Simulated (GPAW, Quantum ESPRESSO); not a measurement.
# O K ELNES/XANES of NaNiO2 (C2/m) from DFT, part 2 of 2

What does one-electron theory with a core hole give for the O K edge of NaNiO2 (C2/m)?

GPAW 26.7.0; X-ray absorption from dipole matrix elements to empty bands, plane-wave PAW LDA.

So far. Step 2 (The field without a hole): The mesh shows no gap, so the system is treated as a metal and the core electron is put at the Fermi level (neutral cell).

## Step 4: Spectrum with XCH, O atom 5

The holes are 5.5 Å apart. In GPAW the data set carries the hole's charge, so charge=0 means a charged cell and charge=-1 a neutral one. The excited electron is kept in the cell, where it fills the lowest empty states and screens the hole. After the field has converged, empty bands are computed with the density fixed and the dipole matrix elements are summed.

The absorber has 2 Ni at 1.95 Å, 1 Ni at 2.17 Å, 2 Na at 2.29 Å and 1 Na at 2.34 Å (distorted octahedral, site symmetry m).

xas.py reads:

```python
import numpy as np
from ase import Atoms
from ase.parallel import parprint, paropen
from gpaw import GPAW, PW, FermiDirac, Mixer, MixerDif, setup_paths
from gpaw.test import gen
setup_paths.insert(0, '.')
gen('O', name='fch1s', xcname='LDA', corehole=(1, 0, 1), write_xml=True)
from gpaw.mpi import world
world.barrier()

atoms = Atoms('Ni4Na4O8',
    cell=[[0.70734074, 1.43, 5.23599754],
     [0, -5.72, 0],
     [5.33, -2.86, 0]],
    scaled_positions=[[0, 0, 0],
     [0, 0.5, 0],
     [0, 0, 0.5],
     [0, 0.5, 0.5],
     [0.5, 0, 0.25],
     [0.5, 0.5, 0.25],
     [0.5, 0, 0.75],
     [0.5, 0.5, 0.75],
     [0.205, 0.7415, 0.6195],
     [0.205, 0.2415, 0.6195],
     [0.205, 0.2415, 0.1195],
     [0.205, 0.7415, 0.1195],
     [0.795, 0.7585, 0.8805],
     [0.795, 0.2585, 0.8805],
     [0.795, 0.2585, 0.3805],
     [0.795, 0.7585, 0.3805]],
    magmoms=[2.0, 2.0, -2.0, -2.0, 0.0, 0.0, 0.0, 0.0, 0.0, 0.0, 0.0, 0.0, 0.0, 0.0, 0.0, 0.0],
    pbc=True)
atoms.calc = calc = GPAW(legacy_gpaw=True, mode=PW(500), xc='LDA', setups={8: 'fch1s'},
    kpts={'size': (3, 4, 3), 'gamma': True}, occupations=FermiDirac(0.1),
    charge=-1, mixer=MixerDif(0.05, 8, 50), maxiter=150,
    convergence={'density': 0.0001}, txt='scf.txt')
energy = atoms.get_potential_energy() + calc.get_reference_energy()
ef = calc.get_fermi_level()
out = dict(energy=energy, fermi=ef, forces=atoms.get_forces().tolist(), magmoms=atoms.get_magnetic_moments().tolist())
parprint(f'all-electron energy {energy:.4f} eV, Fermi level {ef:.4f} eV')
ev = np.array([[calc.get_eigenvalues(k, s) for k in range(len(calc.get_ibz_k_points()))] for s in range(calc.get_number_of_spins())])
out['homo'], out['lumo'], out['counts'] = ev[ev < ef].max(), ev[ev > ef].min(), sorted(set((ev < ef).sum((0, 2)).tolist()))
out['filled'] = (ev[:, 0] < ef).sum(1).tolist()

from ase.units import Ha
from gpaw.xas import dipole_matrix_elements
nb = int(calc.get_number_of_electrons() / 2) + 118
top, nb = nb, nb + 8 + nb // 12
nscf = calc.fixed_density(kpts={'size': (4, 4, 4), 'gamma': True}, nbands=nb,
    convergence={'bands': top, 'eigenstates': 1e-5}, maxiter=60, txt='nscf.txt')
cell = atoms.cell.array
ops = [cell.T @ U.T @ np.linalg.inv(cell.T) for U in nscf.wfs.kd.symmetry.op_scc]
E = np.arange(-6, 34, 0.1)
fwhm = np.interp(E, [4, 25], [0.9, 3.5])
Y, X, zero, highest = 0, 0, 1e9, 1e9
for spin in range(nscf.get_number_of_spins()):
    wfs = nscf.wfs
    A = dipole_matrix_elements(wfs.setups[8])
    eps = np.zeros((wfs.kd.nibzkpts, nb))
    d = np.zeros((3, A.shape[1], wfs.kd.nibzkpts, nb), complex)
    for kpt in wfs.kpt_u:
        if kpt.s == spin and 8 in kpt.P_ani:
            eps[kpt.k] = kpt.eps_n * Ha
            d[:, :, kpt.k] = (kpt.weight * wfs.nspins / 2) ** 0.5 * np.inner(A, kpt.P_ani[8])
    world.sum(eps)
    world.sum(d)
    T = np.einsum('amkn,bmkn->abkn', d, d.conj()).real
    T = sum(np.einsum('ai,ijkn,bj->abkn', R, T, R) for R in ops) / len(ops)
    empty = eps > ef
    zero, highest = min(zero, eps[empty].min()), min(highest, eps[:, top - 1].min())
    lines = [(eps, T, empty)] if spin == 0 else lines + [(eps, T, empty)]
for eps, T, empty in lines:
    f = np.einsum('aakn->akn', T).reshape(3, -1)
    x = eps.ravel() - zero
    w = np.interp(x, E, fwhm) / 2.35482
    g = np.exp(-0.5 * ((E[:, None] - x) / w) ** 2) / (w * (2 * np.pi) ** 0.5)
    Y = Y + (f * empty.ravel()) @ g.T
    X = X + (f * ~empty.ravel()) @ g.T
out.update(E=E.round(2).tolist(), xas=Y.tolist(), xes=X.tolist(), zero=zero, valid=highest - zero, nk=len(eps), nb=nb)
for i in range(0, len(E), 10):
    parprint(f'{E[i]:7.2f}', *(f'{v:10.3e}' for v in Y[:, i]))
import json
with paropen('out.json', 'w') as f:
    json.dump(out, f)
```

The run is started by

```
OMP_NUM_THREADS=1 mpirun -n 4 gpaw python xas.py
```

Numbers of over 12 decimals in the logs are rounded to 6 here.

Log:

```text
Input parameters:
  charge: -1
  convergence: {density: 0.0001}
  kpts: {gamma: True,
         size: (3, 4, 3)}
  maxiter: 150
  mixer: {backend: pulay,
          beta: 0.05,
          method: difference,
          nmaxold: 8,
          weight: 50}
  mode: {ecut: 500.0,
         name: pw}
  occupations: {fixmagmom: False,
                name: fermi-dirac,
                width: 0.1}
  setups: {8: fch1s}

Initialize ...

[... PAW data sets ...]

Reference energy: -198469.815478  # eV

Spin-polarized calculation.
Initial magnetic moment: 0.000000

[... convergence settings ...]
Symmetries present (total): 1
  [... symmetry matrices ...]

36 k-points: 3 x 4 x 3 Monkhorst-Pack grid + [0.000000,1/8,0.000000]
19 k-points in the irreducible part of the Brillouin zone
       k-points in crystal coordinates                weights
   0:     0.00000000    0.00000000    0.00000000          1/36
   1:     0.00000000    0.00000000    0.33333333          2/36
   2:     0.00000000    0.25000000   -0.33333333          2/36
   3:     0.00000000    0.25000000    0.00000000          2/36
   4:     0.00000000    0.25000000    0.33333333          2/36
   5:     0.00000000    0.50000000    0.00000000          1/36
   6:     0.00000000    0.50000000    0.33333333          2/36
   7:     0.33333333   -0.25000000   -0.33333333          2/36
   8:     0.33333333   -0.25000000    0.00000000          2/36
   9:     0.33333333   -0.25000000    0.33333333          2/36
          ...
  18:     0.33333333    0.50000000    0.33333333          2/36

Wave functions: Plane wave expansion
  Cutoff energy: 500.000 eV
  Number of coefficients (min, max): 4024, 4079
  Pulay-stress correction: 0.000000 eV/Ang^3 (de/decut=0.000000)
  Using FFTW library
  Wavefunction extrapolation:
    Improved wavefunction reuse through dual PAW basis

Occupation numbers: Fermi-Dirac:
  width: 0.1000  # eV

Eigensolver
   Davidson(niter=2)

Densities:
  Coarse grid: 30*30*32 grid
  Fine grid: 60*60*64 grid
  Total Charge: 0.000000

Density mixing:
  Method: difference
  Backend: pulay
  Linear mixing parameter: 0.05
  old densities: 8
  Width of damping distribution: 1.1
  Damping of long wavelength oscillations: 50

[... Hamiltonian set-up ...]
Number of atoms: 16
Number of atomic orbitals: 108
Number of bands in calculation: 89
Number of valence electrons: 141
Bands to converge: occupied

... initialized

Initializing position-dependent things.

Density initialized from atomic densities
Creating initial wave functions:
  89 bands from LCAO basis set

                O     O
               Oa    Na
             Na     O
            O      Na
           Ni     O
          O     Ni
         Ni    NO

Atomic positions and initial magnetic moments

Positions:
   0 Ni     0.000000    0.000000    0.000000    ( 0.0000,  0.0000,  2.0000)
   1 Ni     0.000000   -2.860000    0.000000    ( 0.0000,  0.0000,  2.0000)
   2 Ni     2.665000   -1.430000    0.000000    ( 0.0000,  0.0000, -2.0000)
   3 Ni     2.665000   -4.290000    0.000000    ( 0.0000,  0.0000, -2.0000)
   4 Na     1.686170    0.000000    2.617999    ( 0.0000,  0.0000,  0.0000)
   5 Na     1.686170   -2.860000    2.617999    ( 0.0000,  0.0000,  0.0000)
   6 Na     4.351170   -1.430000    2.617999    ( 0.0000,  0.0000,  0.0000)
[...]
13 O      5.255401   -2.860000    4.162618    ( 0.0000,  0.0000,  0.0000)
  14 O      2.590401   -1.430000    4.162618    ( 0.0000,  0.0000,  0.0000)
  15 O      2.590401   -4.290000    4.162618    ( 0.0000,  0.0000,  0.0000)

Unit cell:
           periodic     x           y           z      points  spacing
  1. axis:    yes    0.707341    1.430000    5.235998    30     0.1745
  2. axis:    yes    0.000000   -5.720000    0.000000    30     0.1607
  3. axis:    yes    5.330000   -2.860000    0.000000    32     0.1651

  Lengths:   5.473655   5.720000   6.048843
[...]
iter:  21  -128.039666c  -6.09  -3.85    -0.9375
iter:  22  -128.039538c  -7.04  -3.89    -0.9341
iter:  23  -128.039922c  -6.32  -3.98    -0.9324
iter:  24  -128.040053c  -7.22  -4.09c   -0.9306
iter:  25  -128.040060c  -7.98c -4.11c   -0.9307

Converged after 25 iterations.

Dipole moment: (0.077404, -0.444287, -0.290067) |e|*Ang

Total magnetic moment: (0.000000, 0.000000, -0.930713)
Local magnetic moments:
   0 Ni ( 0.000000,  0.000000,  0.663791)
   1 Ni ( 0.000000,  0.000000,  0.764103)
   2 Ni ( 0.000000,  0.000000, -1.037260)
   3 Ni ( 0.000000,  0.000000, -1.046750)
   4 Na ( 0.000000,  0.000000, -0.002804)
   5 Na ( 0.000000,  0.000000, -0.003183)
   6 Na ( 0.000000,  0.000000,  0.003040)
   7 Na ( 0.000000,  0.000000,  0.002223)
   8 O  ( 0.000000,  0.000000, -0.187119)
   9 O  ( 0.000000,  0.000000,  0.018653)
  10 O  ( 0.000000,  0.000000, -0.042634)
  11 O  ( 0.000000,  0.000000, -0.043028)
  12 O  ( 0.000000,  0.000000, -0.043913)
  13 O  ( 0.000000,  0.000000, -0.043968)
  14 O  ( 0.000000,  0.000000,  0.003956)
  15 O  ( 0.000000,  0.000000,  0.027142)

Energy contributions relative to reference atoms: (reference = -198469.815478)

Kinetic:        +99.120391
Potential:      -92.604005
External:        +0.000000
XC:            -134.413039
Entropy (-ST):   -0.259466
Local:           -0.013675
SIC:             +0.000000
--------------------------
Free energy:   -128.169793
Extrapolated:  -128.040060

Spin contamination: 2.109650 electrons
Showing only first 2 kpts
                      Up                     Down
 Kpt  Band  Eigenvalues  Occupancy  Eigenvalues  Occupancy
  0    68      4.59489    0.96148      4.65541    0.93163
  0    69      4.99328    0.31718      4.81606    0.73213
  0    70      5.30310    0.02053      5.03587    0.23278
  0    71      5.68545    0.00046      5.30578    0.02000

  1    68      4.41443    0.99345      4.37385    0.99563
  1    69      4.64560    0.93762      4.52725    0.98003
  1    70      5.24412    0.03643      4.94352    0.43311
  1    71      5.44137    0.00523      5.11996    0.11572

Fermi level: 4.91660

No gap
No difference between direct/indirect transitions

Forces in eV/Ang:
  0 Ni   -0.03867   -0.01666   -0.03498
  1 Ni    1.55269    0.01874   -1.03263
  2 Ni   -0.75188   -1.27791   -1.14636
  3 Ni   -0.72501    1.27549   -1.18215
  4 Na   -0.17726   -0.00949    0.15288
  5 Na    0.00839    0.00965    0.04930
  6 Na    0.07055   -0.16575    0.13967
[...]
13 O     0.06849   -0.16267    1.43928
 14 O    -0.07730    0.06627    0.69683
 15 O     0.29858   -0.06479    1.20989
Scalar-relativistic atomic LDA calculation for O (Oxygen, Z=8)
Core hole in 1s state (1s occupation: 1.0)
300 radial gridpoints.
|------------------------------------------------|
|------------------------------------------------|
[... the atom generator's iteration count ...]

Energy contributions:
-------------------------
Kinetic:      +54.046737
XC:            -5.876031
Potential:   -102.458324
-------------------------
Total:        -54.287618

state      eigenvalue         ekin         rmax
-----------------------------------------------
1s^1.0 :   -21.731873    30.611423        0.127
2s^2.0 :    -1.594915     4.066245        0.801
2p^4.0 :    -1.067100     3.825706        0.682
-----------------------------------------------
(units: Bohr and Hartree)

Generating PAW setup
Kinetic energy of the core from tauc = 30.636371
Cutoffs:
rc(s)=1.300
rc(p)=1.130
rc(d)=1.170
rc(vbar)=1.300
rc(comp)=1.260
rc(nct)=1.300

Kinetic energy of the core states: 30.611423
Charge: 1.0
Core electrons: 1.0
Valence electrons: 6.0
Pseudo-core charge: 0.000198
Shape function alpha=6.299
Pseudo-electron charge 5.280306
state    eigenvalue         norm
--------------------------------
2s(2) :    -1.594915     1.065643
*s    :    -0.594915
2p(4) :    -1.067100     0.787205
*p    :    -0.067100
*d    :     0.000000
--------------------------------

Diagonalizing with gridspacing h=0.050

state   all-electron     PAW
-------------------------------
2s:      -1.594915    -1.596334
2p:      -1.067100    -1.073375
*d:                   -0.060686
*f:                   -0.013559
-------------------------------
all-electron energy -198597.8555 eV, Fermi level 4.9166 eV
  -6.00  6.673e-60  6.373e-60  1.821e-59
  -5.00  1.809e-43  1.841e-43  4.704e-43
  -4.00  5.495e-30  6.046e-30  1.319e-29
  -3.00  1.947e-19  2.307e-19  4.047e-19
  -2.00  8.970e-12  1.067e-11  1.384e-11
  -1.00  6.856e-07  6.737e-07  5.696e-07
  -0.00  1.107e-04  8.685e-05  4.651e-05
[...]
31.00  1.296e-04  1.267e-04  7.394e-05
  32.00  1.313e-04  1.412e-04  7.821e-05
  33.00  1.336e-04  1.452e-04  8.387e-05
```

The O K spectrum, O atom 5, excited-electron core hole (neutral cell) (energy from the lowest empty level; intensity scaled to a mean of 1 over the first 20 eV; polarised curves are means over the symmetry-equivalent atoms):

```
E (eV)  isotropic  ε ∥ x  ε ∥ y  ε ∥ z
  -2.0       0.00   0.00   0.00   0.00
  -0.5       0.12   0.15   0.12   0.08
   1.0       1.26   0.88   1.92   0.99
   2.5       0.00   0.00   0.00   0.00
   4.0       0.09   0.08   0.08   0.10
   5.5       0.60   0.49   0.47   0.83
   7.0       1.43   1.49   1.28   1.51
   8.5       2.30   2.45   2.15   2.30
  10.0       1.78   2.00   2.00   1.33
  11.5       1.34   1.36   1.91   0.77
  13.0       0.94   0.93   1.13   0.77
  14.5       0.75   0.60   0.71   0.93
  16.0       1.04   0.77   0.90   1.44
  17.5       1.04   0.63   0.90   1.58
  19.0       0.76   0.48   0.69   1.12
  20.5       0.60   0.52   0.58   0.71
  22.0       0.56   0.53   0.52   0.62
  23.5       0.47   0.52   0.38   0.52
  25.0       0.49   0.63   0.38   0.46
  26.5       0.58   0.78   0.52   0.43
  28.0       0.68   0.96   0.63   0.46
  29.5       0.78   1.05   0.77   0.54
  31.0       0.87   1.03   1.00   0.59
```

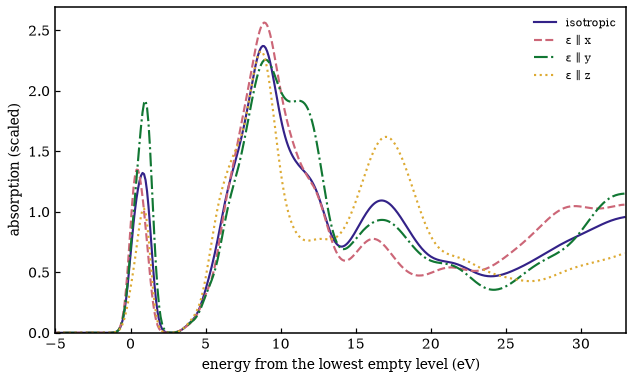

The O K edge, O atom 5, excited-electron core hole (neutral cell): main maxima at 0.8, 8.8 and 16.7 eV.

Main maxima below 24 eV (height): 0.8 eV (1.32), 8.8 eV (2.37) and 16.7 eV (1.09). A K edge sees empty p states; the first features are O p mixed into the empty d states of the Ni neighbours, and the broad ones above probably into the cations' higher empty bands.

The total-energy difference is 524.07 eV. The functional leaves an error in such absolute values: in the free atom LDA prices this hole 4.1 eV below PBE (computed apart), and PBE is itself good to a few eV.

## Step 5: Runs not followed above

These runs aren't followed: redraws of a spectrum that repeat one shown, runs with a planted fault or a state judged unsound, or a program's part that gave no sound spectrum.

| program | step | status | elapsed |
| --- | --- | --- | --- |
| Quantum ESPRESSO | ground state | converged | 11 min |
| Quantum ESPRESSO | no core hole | timeout | 9.4 min |
| Quantum ESPRESSO | supercell ground state | timeout | 6.4 min |
| Quantum ESPRESSO | core-hole potential | converged | 0.65 s |
| Quantum ESPRESSO | supercell with XCH | timeout | 7.7 min |
| Quantum ESPRESSO | supercell with XCH | timeout | 4.6 min |

## Step 6: What came out

| Quantity | Value |
| --- | --- |
| absorber and edge | O K, atom 5 of the ground-state input (counted from 1) |
| surroundings | 2 Ni at 1.95 Å, 1 Ni at 2.17 Å, 2 Na at 2.29 Å and 1 Na at 2.34 Å (distorted octahedral, site symmetry m) |
| highest intensity below 16 eV | 8.8 eV above the zero, height 2.37 |
| photon energy of the zero (spin-polarised hole, raw) | 524.1 eV (LDA puts this hole about 4 eV below PBE, itself good to a few eV) |

The O K edge of atom 5, with 2 Ni at 1.95 Å, 1 Ni at 2.17 Å, 2 Na at 2.29 Å and 1 Na at 2.34 Å (distorted octahedral, site symmetry m), has its highest intensity of the first 16 eV at 8.8 eV above the zero, near 533 eV in photon energy (LDA puts this hole about 4 eV below PBE, itself good to a few eV), 2.4 times the mean level of the first 20 eV (Gaussian full width 0.9 eV up to 4 eV, rising linearly to 3.5 eV at 25 eV). At the O K edge of atom 5 polarisation matters most near 11.4 eV, where the curves differ by 1.1 on this scale. The same cell was also set up in Quantum ESPRESSO; that part failed, was judged unsound or used a data set known to give false states; its runs are listed without their results. 1 further run of this session is left out of this account as redundant. The hole lies in one spin channel, while the script sums the empty states of both and takes the lower zero; where the two channels are split, this blurs and shifts the curve. The unit cell's mesh shows no gap over 0.35 eV. That is right for a metallic compound; for a small-gap or correlated insulator it would be the fault of the functional or of the assumed magnetic order, and the hole would be screened too well. The spins start antiferromagnetically in a simple order, which needn't be the measured one; gap and edge can depend on it. The holes are only 5.5 Å apart, so the shape is probably not converged with cell size; no larger cell was run here. The mesh is coarse (0.33 Å⁻¹ between points), so small maxima may be mesh ripples. The structure is a published determination, not relaxed.

[Banner, clock and machine lines of the logs are left out without a mark of their own.]

[Logs are printed without paths, hosts, clocks, repeated set-up lines and the standing remarks that a program may print on its own settings, such as how far it seeks lower states.]

[Hosts, paths, dates, database ids (printed as entryN), source tags and the programs' standing remarks are cut or masked in the printed files.]

[Lists of maxima count a maximum above −3 eV only where it reaches 4 % of the highest in the window and stands out from its surroundings by 2 % of it (1.5 % where it reaches 55 %); shoulders and weaker maxima are passed over, and of the rest the first, up to two pre-edge ones and the few strongest are named.]

[This study's Quantum ESPRESSO runs used version 7.5.]
